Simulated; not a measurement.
# Magnetic order in a calculation of EuCu₂Ge₂

EuCu₂Ge₂ (space group I4/mmm, No. 139). Collinear spins, LDA+U. Red arrows stand for moments up, blue ones for moments down; the arrows' direction in space is only a way to draw them. Other atoms are drawn small. Thin lines mark a cell that repeats in the calculation.

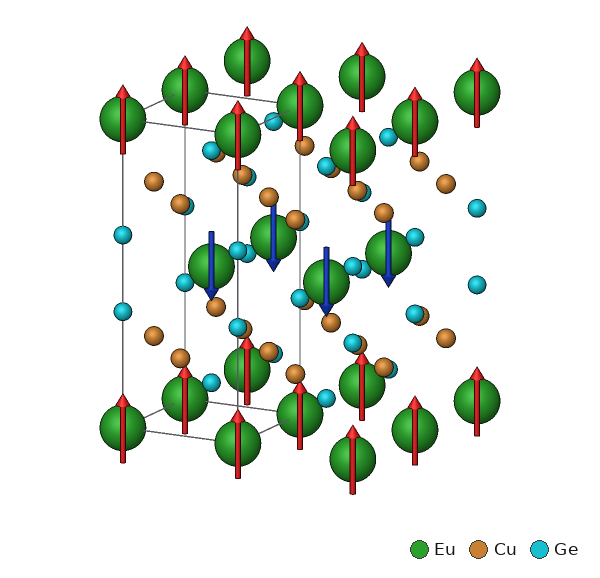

The Eu atoms carry 6.81 μB each, as the program attributes them to the atoms. Counted once each, as many moments point up as down, so the order is antiferromagnetic; the picture shows some atoms more than once. Seen from any one Eu atom, all four Eu at 4.17 Å are parallel; of the 12 Eu at 5.88 Å, 4 are parallel and 8 antiparallel. One run doesn't tell whether another order has a lower energy.

The run (SCF, LDA+U, spin-polarised, EuCu2Ge2, 10 atoms, k-mesh 6×12×12, cutoff 420 eV) took 6.3 min on 4 threads of Arm Neoverse V1, shared host.
